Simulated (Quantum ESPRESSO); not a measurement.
# RbFeF3: a ladder in the k mesh

Aim: see how far moments and order energies of RbFeF3 move with the k mesh, and what each rung costs.

Method: PBEsol with U = 4.5 eV on Fe d (ortho-atomic projectors); plane waves with GBRV 1.5 PBEsol potentials, no spin-orbit coupling (settings of the first rung), in Quantum ESPRESSO 7.5.

## (1) The structure

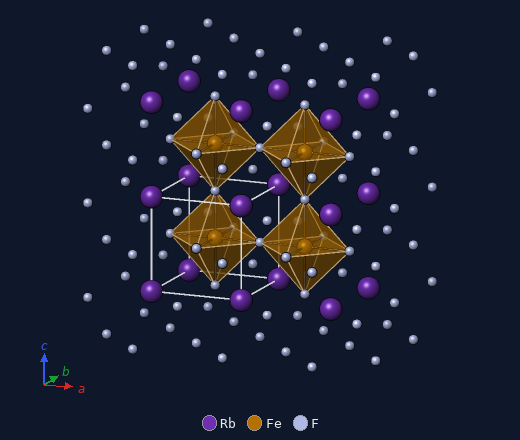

The cell as given, slightly off an axis (rubidium purple, iron orange, fluorine light blue). 2×1×2 cells are drawn. Some periodic images of atoms are drawn too.

The cell comes from Materials Project 2023-11-01, a database of computed structures, and need not be the stable phase.

## (2) Rung 1, start ferro +

File pw.in:

```
&CONTROL
  calculation = 'scf'
  prefix = 'pwscf'
  outdir = './tmp'
  pseudo_dir = './pseudo'
  disk_io = 'nowf'
/
&SYSTEM
  ibrav = 0
  nat = 5
  ntyp = 3
  ecutwfc = 40
  ecutrho = 280
  nbnd = 34
  occupations = 'smearing'
  smearing = 'fd'
  degauss = 0.00367493
  nspin = 2
  starting_magnetization(1) = 0
  starting_magnetization(2) = 0.25
  starting_magnetization(3) = 0
/
&ELECTRONS
  conv_thr = 1d-08
  electron_maxstep = 150
  mixing_beta = 0.3
/
ATOMIC_SPECIES
Rb     85.4678 rb_pbesol_v1.uspp.F.UPF
Fe     55.8450 fe_pbesol_v1.5.uspp.F.UPF
F      18.9984 f_pbesol_v1.4.uspp.F.UPF
CELL_PARAMETERS bohr
   7.9759576056    0.0000000000    0.0000000000
   0.0000000000    7.9759576056    0.0000000000
   0.0000000000    0.0000000000    7.9759576056
ATOMIC_POSITIONS crystal
Rb      0.0000000000    0.0000000000    0.0000000000
Fe      0.5000000000    0.5000000000    0.5000000000
F       0.0000000000    0.5000000000    0.5000000000
F       0.5000000000    0.0000000000    0.5000000000
F       0.5000000000    0.5000000000    0.0000000000
K_POINTS automatic
2 2 2 0 0 0
HUBBARD {ortho-atomic}
U Fe-3d 4.5000
```

Launch:

```console
$ OMP_NUM_THREADS=1 mpirun -n 2 pw.x -in pw.in > pw.out
```

What it wrote:

```text
Program PWSCF v.7.5 starts

     Message from routine setup:
     using ibrav=0 with symmetry is DISCOURAGED, use correct ibrav instead

     R & G space division:  proc/nbgrp/npool/nimage =       2
     Subspace diagonalization in iterative solution of the eigenvalue problem:

     Parallelization info
     --------------------
     sticks:   dense  smooth     PW     G-vecs:    dense   smooth      PW
     Min         712     402    120                20120     8634    1470
     Max         713     403    121                20123     8635    1475
     Sum        1425     805    241                40243    17269    2945

     Using Slab Decomposition

     bravais-lattice index     =            0
     lattice parameter (alat)  =       7.9760  a.u.
     unit-cell volume          =     507.3977 (a.u.)^3
     number of atoms/cell      =            5
     number of atomic types    =            3
     number of electrons       =        46.00
     number of Kohn-Sham states=           34
     kinetic-energy cutoff     =      40.0000  Ry
     charge density cutoff     =     280.0000  Ry
     scf convergence threshold =      1.0E-08
     mixing beta               =       0.3000
     number of iterations used =            8  plain     mixing
     Exchange-correlation= SLA  PW   PSX  PSC
                           (   1   4  10   8   0   0   0)
     Hubbard projectors: ortho-atomic
     Hubbard parameters of DFT+U (Dudarev formulation) in eV:
     U(Fe-3d) =  4.5000

     Internal variables: lda_plus_u =T, lda_plus_u_kind = 0

     Internal variables: orbital_resolved =F, hub_pot_fix =F, apply_U = F

     celldm(1)=   7.975958  celldm(2)=   0.000000  celldm(3)=   0.000000
     celldm(4)=   0.000000  celldm(5)=   0.000000  celldm(6)=   0.000000

     crystal axes: (cart. coord. in units of alat)
               a(1) = (   1.000000   0.000000   0.000000 )
               a(2) = (   0.000000   1.000000   0.000000 )
               a(3) = (   0.000000   0.000000   1.000000 )

     reciprocal axes: (cart. coord. in units 2 pi/alat)
               b(1) = (  1.000000  0.000000  0.000000 )
               b(2) = (  0.000000  1.000000  0.000000 )
               b(3) = (  0.000000  0.000000  1.000000 )

     PseudoPot. # 1 for Rb read from file:
     rb_pbesol_v1.uspp.F.UPF
     Pseudo is Ultrasoft + core correction, Zval =  9.0

     PseudoPot. # 2 for Fe read from file:
     fe_pbesol_v1.5.uspp.F.UPF
     Pseudo is Ultrasoft + core correction, Zval = 16.0

     PseudoPot. # 3 for F  read from file:
     f_pbesol_v1.4.uspp.F.UPF
     Pseudo is Ultrasoft, Zval =  7.0

     atomic species   valence    mass     pseudopotential
     Rb                9.00    85.46780     Rb( 1.00)
     Fe               16.00    55.84500     Fe( 1.00)
     F                 7.00    18.99840     F ( 1.00)

     Starting magnetic structure
     atomic species   magnetization
     Rb              0.000
     Fe              0.250
     F               0.000

     48 Sym. Ops., with inversion, found

   Cartesian axes

     site n.     atom                  positions (alat units)
         1        Rb     tau(   1) = (   0.0000000   0.0000000   0.0000000  )
         2        Fe     tau(   2) = (   0.5000000   0.5000000   0.5000000  )
         3        F      tau(   3) = (   0.0000000   0.5000000   0.5000000  )
         4        F      tau(   4) = (   0.5000000   0.0000000   0.5000000  )
         5        F      tau(   5) = (   0.5000000   0.5000000   0.0000000  )

     number of k points=     4  Fermi-Dirac smearing, width (Ry)=  0.0037
                       cart. coord. in units 2pi/alat
        k(    1) = (   0.0000000   0.0000000   0.0000000), wk =   0.1250000
        k(    2) = (   0.0000000   0.0000000  -0.5000000), wk =   0.3750000
        k(    3) = (   0.0000000  -0.5000000  -0.5000000), wk =   0.3750000
        k(    4) = (  -0.5000000  -0.5000000  -0.5000000), wk =   0.1250000

     Dense  grid:    40243 G-vectors     FFT dimensions: (  45,  45,  45)

     Smooth grid:    17269 G-vectors     FFT dimensions: (  36,  36,  36)

     Check: negative core charge=   -0.000019
     Generating pointlists ...
     new r_m :   0.2917 (alat units)  2.3264 (a.u.) for type    1
     new r_m :   0.2063 (alat units)  1.6450 (a.u.) for type    2
     new r_m :   0.2063 (alat units)  1.6450 (a.u.) for type    3

     Initial potential from superposition of free atoms

     starting charge      44.4942, renormalised to      46.0000

     negative rho (up, down):  3.595E-02 3.595E-02

     STARTING HUBBARD OCCUPATIONS:

     =================== HUBBARD OCCUPATIONS ===================
     ------------------------ ATOM    2 ------------------------
     Tr[ns(  2)] (up, down, total) =   5.00000  0.00000  5.00000
     Atomic magnetic moment for atom   2 =   5.00000
     [... lines left out ...]
     Number of occupied Hubbard levels =    5.0000

     Atomic wfc used for Hubbard projectors are orthogonalized

     Starting wfcs are   35 randomized atomic wfcs

     Self-consistent Calculation

     iteration #  1     ecut=    40.00 Ry     beta= 0.30
     Davidson diagonalization with overlap
     ethr =  1.00E-02,  avg # of iterations =  4.1

     =================== HUBBARD OCCUPATIONS ===================
     ------------------------ ATOM    2 ------------------------
     Tr[ns(  2)] (up, down, total) =   4.95705  0.86774  5.82479
     Atomic magnetic moment for atom   2 =   4.08931
     [... lines left out ...]
     Number of occupied Hubbard levels =    5.8248

     Threshold (ethr) on eigenvalues was too large:
     Diagonalizing with lowered threshold

     Davidson diagonalization with overlap
     ethr =  3.94E-04,  avg # of iterations =  3.5

     negative rho (up, down):  3.527E-02 3.526E-02

     total energy              =    -449.03360452 Ry
     estimated scf accuracy    <       0.20344733 Ry

     total magnetization       =     4.25 Bohr mag/cell
     absolute magnetization    =     4.28 Bohr mag/cell

     iteration #  2     ecut=    40.00 Ry     beta= 0.30
     Davidson diagonalization with overlap
     ethr =  4.42E-04,  avg # of iterations =  3.2

     negative rho (up, down):  3.507E-02 3.506E-02

     total energy              =    -449.07061655 Ry
     estimated scf accuracy    <       0.06242962 Ry

     total magnetization       =     4.00 Bohr mag/cell
     absolute magnetization    =     4.01 Bohr mag/cell

     [... further iterations left out ...]

     iteration # 10     ecut=    40.00 Ry     beta= 0.30
     Davidson diagonalization with overlap
     ethr =  1.79E-10,  avg # of iterations =  2.0

     negative rho (up, down):  3.498E-02 3.498E-02

     total energy              =    -449.07575367 Ry
     estimated scf accuracy    <       0.00000002 Ry

     total magnetization       =     4.00 Bohr mag/cell
     absolute magnetization    =     4.04 Bohr mag/cell

     iteration # 11     ecut=    40.00 Ry     beta= 0.30
     Davidson diagonalization with overlap
     ethr =  5.02E-11,  avg # of iterations =  2.2

     negative rho (up, down):  3.498E-02 3.498E-02

     Magnetic moment per site  (integrated on atomic sphere of radius R)
     atom   1 (R=0.292)  charge=  7.3333  magn= -0.0023
     atom   2 (R=0.206)  charge= 13.3965  magn=  3.5375
     atom   3 (R=0.206)  charge=  6.6824  magn=  0.0655
     atom   4 (R=0.206)  charge=  6.6824  magn=  0.0655
     atom   5 (R=0.206)  charge=  6.6824  magn=  0.0655

     End of self-consistent calculation

     =================== HUBBARD OCCUPATIONS ===================
     ------------------------ ATOM    2 ------------------------
     Tr[ns(  2)] (up, down, total) =   4.96796  1.15709  6.12504
     Atomic magnetic moment for atom   2 =   3.81087
     [... lines left out ...]
     Number of occupied Hubbard levels =    6.1250

     [... lines left out ...]
     the Fermi energy is     8.4171 ev

!    total energy              =    -449.07575380 Ry
     estimated scf accuracy    <          3.9E-09 Ry
     smearing contrib. (-TS)   =      -0.00252172 Ry
     internal energy E=F+TS    =    -449.07323208 Ry

     The total energy is F=E-TS. E is the sum of the following terms:
     one-electron contribution =    -285.17169449 Ry
     hartree contribution      =     163.95184928 Ry
     xc contribution           =     -69.69646290 Ry
     ewald contribution        =    -258.29256115 Ry
     Hubbard energy            =       0.13563718 Ry

     total magnetization       =     4.00 Bohr mag/cell
     absolute magnetization    =     4.04 Bohr mag/cell

     convergence has been achieved in  11 iterations

=------------------------------------------------------------------------------=
   JOB DONE.
=------------------------------------------------------------------------------=
```

The job ended after 13 s (2 MPI ranks of Arm Neoverse V1, shared host; peak memory 0.24 GiB).

Spin moment in the atom's sphere by atom:

```csv
atom,spin moment in the atom's sphere (μB)
Rb1,0.00
Fe2,3.54
F3,0.07
F4,0.07
F5,0.07
```

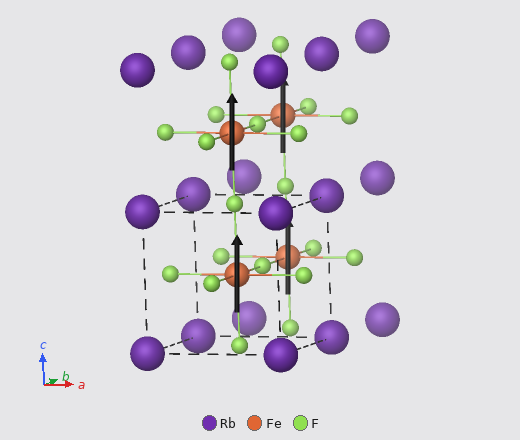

Spin moment in the atom's sphere as arrows, the longest 3.54 μB. Up and down stand for the sign. Arrows give size and sign along the axis of quantisation, drawn up and down the page. 1×2×2 cells are drawn. Some periodic images of atoms are drawn too.

This step gave:

```yaml
magnetization: 4 μB
final_state: ferromagnetic
```

## (3) Rung 1, start antiferro q=(1/2,1/2,1/2) +-

The wavevector q is in fractions of the reciprocal vectors of the crystal's primitive cell, as the cells of these inputs are built from it; moments change sign between cells as cos(2π q·R).

File pw.in:

```
&CONTROL
  calculation = 'scf'
  prefix = 'pwscf'
  outdir = './tmp'
  pseudo_dir = './pseudo'
  disk_io = 'nowf'
/
&SYSTEM
  ibrav = 0
  nat = 10
  ntyp = 4
  ecutwfc = 40
  ecutrho = 280
  nbnd = 60
  occupations = 'smearing'
  smearing = 'fd'
  degauss = 0.00367493
  nspin = 2
  starting_magnetization(1) = 0
  starting_magnetization(2) = 0.25
  starting_magnetization(3) = -0.25
  starting_magnetization(4) = 0
/
&ELECTRONS
  conv_thr = 2d-08
  electron_maxstep = 150
  mixing_beta = 0.3
/
ATOMIC_SPECIES
Rb     85.4678 rb_pbesol_v1.uspp.F.UPF
Fe1    55.8450 fe_pbesol_v1.5.uspp.F.UPF
Fe2    55.8450 fe_pbesol_v1.5.uspp.F.UPF
F      18.9984 f_pbesol_v1.4.uspp.F.UPF
CELL_PARAMETERS bohr
  15.9519152112    0.0000000000    0.0000000000
   7.9759576056    7.9759576056    0.0000000000
   7.9759576056    0.0000000000    7.9759576056
ATOMIC_POSITIONS crystal
Rb      0.0000000000    0.0000000000    0.0000000000
Rb      0.5000000000    0.0000000000    0.0000000000
Fe1     0.7500000000    0.5000000000    0.5000000000
Fe2     0.2500000000    0.5000000000    0.5000000000
F       0.5000000000    0.5000000000    0.5000000000
F       0.0000000000    0.5000000000    0.5000000000
F       0.0000000000    0.0000000000    0.5000000000
F       0.5000000000    0.0000000000    0.5000000000
F       0.0000000000    0.5000000000    0.0000000000
F       0.5000000000    0.5000000000    0.0000000000
K_POINTS automatic
1 2 2 0 0 0
HUBBARD {ortho-atomic}
U Fe1-3d 4.5000
U Fe2-3d 4.5000
```

What it wrote:

```text
     [... lines left out ...]
Program PWSCF v.7.5 starts
     [... lines left out ...]
     number of atoms/cell      =           10
     [... lines left out ...]
     number of electrons       =        92.00
     number of Kohn-Sham states=           60
     kinetic-energy cutoff     =      40.0000  Ry
     charge density cutoff     =     280.0000  Ry
     scf convergence threshold =      2.0E-08
     [... lines left out ...]
     48 Sym. Ops., with inversion, found (24 have fractional translation)
     [... lines left out ...]
     number of k points=     2  Fermi-Dirac smearing, width (Ry)=  0.0037
     [... lines left out ...]
     iteration # 14     ecut=    40.00 Ry     beta= 0.30
     [... lines left out ...]
     Magnetic moment per site  (integrated on atomic sphere of radius R)
     atom   1 (R=0.146)  charge=  7.3330  magn= -0.0000
     atom   2 (R=0.146)  charge=  7.3330  magn= -0.0000
     atom   3 (R=0.103)  charge= 13.4076  magn=  3.4888
     atom   4 (R=0.103)  charge= 13.4077  magn= -3.4887
     atom   5 (R=0.103)  charge=  6.6839  magn=  0.0000
     atom   6 (R=0.103)  charge=  6.6839  magn=  0.0000
     atom   7 (R=0.103)  charge=  6.6839  magn=  0.0000
     atom   8 (R=0.103)  charge=  6.6839  magn=  0.0000
     atom   9 (R=0.103)  charge=  6.6839  magn=  0.0000
     atom  10 (R=0.103)  charge=  6.6839  magn=  0.0000
     [... lines left out ...]
     Tr[ns(  3)] (up, down, total) =   4.95982  1.17385  6.13367
     [... lines left out ...]
     Tr[ns(  4)] (up, down, total) =   1.17390  4.95982  6.13372
     [... lines left out ...]
     the Fermi energy is     8.5216 ev
!    total energy              =    -898.13320450 Ry
     estimated scf accuracy    <          7.5E-10 Ry
     smearing contrib. (-TS)   =      -0.01346745 Ry
     [... lines left out ...]
     total magnetization       =     0.00 Bohr mag/cell
     absolute magnetization    =     7.68 Bohr mag/cell
     convergence has been achieved in  14 iterations
```

Wall time 42 s (2 MPI ranks); peak memory 0.5 GiB.

Spin moment in the atom's sphere by atom:

```csv
atom,spin moment in the atom's sphere (μB)
Rb1,0.00
Rb2,0.00
Fe3,3.49
Fe4,-3.49
F5,0.00
F6,0.00
F7,0.00
F8,0.00
F9,0.00
F10,0.00
```

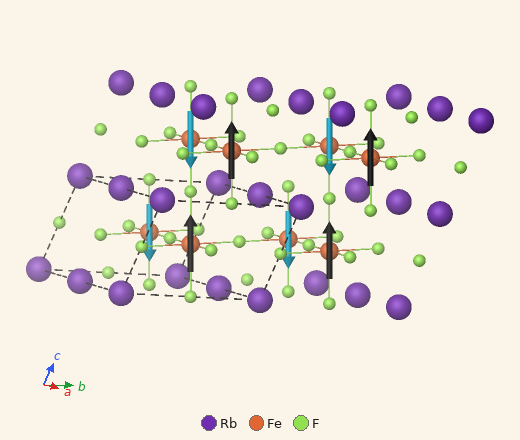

Spin moment in the atom's sphere as arrows, the longest 3.49 μB. Up and down stand for the sign. Arrows give size and sign along the axis of quantisation, drawn up and down the page. The two directions have two colours. 1×2×2 cells are drawn. Some periodic images of atoms are drawn too.

This step gave:

```
magnetization : 0 μB
final state   : antiferromagnetic
```

## (4) Rung 3, start ferro +

File pw.in:

```
&CONTROL
  calculation = 'scf'
  prefix = 'pwscf'
  outdir = './tmp'
  pseudo_dir = './pseudo'
  disk_io = 'nowf'
/
&SYSTEM
  ibrav = 0
  nat = 5
  ntyp = 3
  ecutwfc = 40
  ecutrho = 280
  nbnd = 34
  occupations = 'smearing'
  smearing = 'fd'
  degauss = 0.00367493
  nspin = 2
  starting_magnetization(1) = 0
  starting_magnetization(2) = 0.25
  starting_magnetization(3) = 0
/
&ELECTRONS
  conv_thr = 1d-08
  electron_maxstep = 150
  mixing_beta = 0.3
/
ATOMIC_SPECIES
Rb     85.4678 rb_pbesol_v1.uspp.F.UPF
Fe     55.8450 fe_pbesol_v1.5.uspp.F.UPF
F      18.9984 f_pbesol_v1.4.uspp.F.UPF
CELL_PARAMETERS bohr
   7.9759576056    0.0000000000    0.0000000000
   0.0000000000    7.9759576056    0.0000000000
   0.0000000000    0.0000000000    7.9759576056
ATOMIC_POSITIONS crystal
Rb      0.0000000000    0.0000000000    0.0000000000
Fe      0.5000000000    0.5000000000    0.5000000000
F       0.0000000000    0.5000000000    0.5000000000
F       0.5000000000    0.0000000000    0.5000000000
F       0.5000000000    0.5000000000    0.0000000000
K_POINTS automatic
4 4 4 0 0 0
HUBBARD {ortho-atomic}
U Fe-3d 4.5000
```

Launch:

```console
$ OMP_NUM_THREADS=1 mpirun -n 2 pw.x -nk 2 -in pw.in > pw.out
```

What it wrote:

```text
     [... lines left out ...]
Program PWSCF v.7.5 starts
     [... lines left out ...]
     number of atoms/cell      =            5
     [... lines left out ...]
     number of electrons       =        46.00
     number of Kohn-Sham states=           34
     kinetic-energy cutoff     =      40.0000  Ry
     charge density cutoff     =     280.0000  Ry
     scf convergence threshold =      1.0E-08
     [... lines left out ...]
     48 Sym. Ops., with inversion, found
     [... lines left out ...]
     number of k points=    10  Fermi-Dirac smearing, width (Ry)=  0.0037
     [... lines left out ...]
     iteration # 11     ecut=    40.00 Ry     beta= 0.30
     [... lines left out ...]
     Magnetic moment per site  (integrated on atomic sphere of radius R)
     atom   1 (R=0.292)  charge=  7.3328  magn= -0.0020
     atom   2 (R=0.206)  charge= 13.3997  magn=  3.5323
     atom   3 (R=0.206)  charge=  6.6827  magn=  0.0630
     atom   4 (R=0.206)  charge=  6.6827  magn=  0.0630
     atom   5 (R=0.206)  charge=  6.6827  magn=  0.0630
     [... lines left out ...]
     Tr[ns(  2)] (up, down, total) =   4.96819  1.15677  6.12496
     [... lines left out ...]
     the Fermi energy is     8.4127 ev
!    total energy              =    -449.07124688 Ry
     estimated scf accuracy    <          3.6E-09 Ry
     smearing contrib. (-TS)   =      -0.00290842 Ry
     [... lines left out ...]
     total magnetization       =     4.00 Bohr mag/cell
     absolute magnetization    =     4.03 Bohr mag/cell
     convergence has been achieved in  11 iterations
```

Wall time 21 s (2 MPI ranks); peak memory 0.32 GiB.

Numbers from this step:

* magnetization: 4 μB
* final state: ferromagnetic
* largest moment: 3.532 μB

[end of part 1 of 2]

[Logs and program files are shortened in this print: banners, set-up blocks, solver, clock and traceback lines can be left out without a mark of their own.]

[Logs are printed without paths, hosts, clocks, repeated set-up lines and the standing remarks that a program may print on its own settings, such as how far it seeks lower states.]

[Hosts, paths, dates, database ids (printed as entryN), source tags and the programs' standing remarks are cut or masked in the printed files.]

[Where a cell is said to come from a database of computed structures, the database is the Materials Project.]
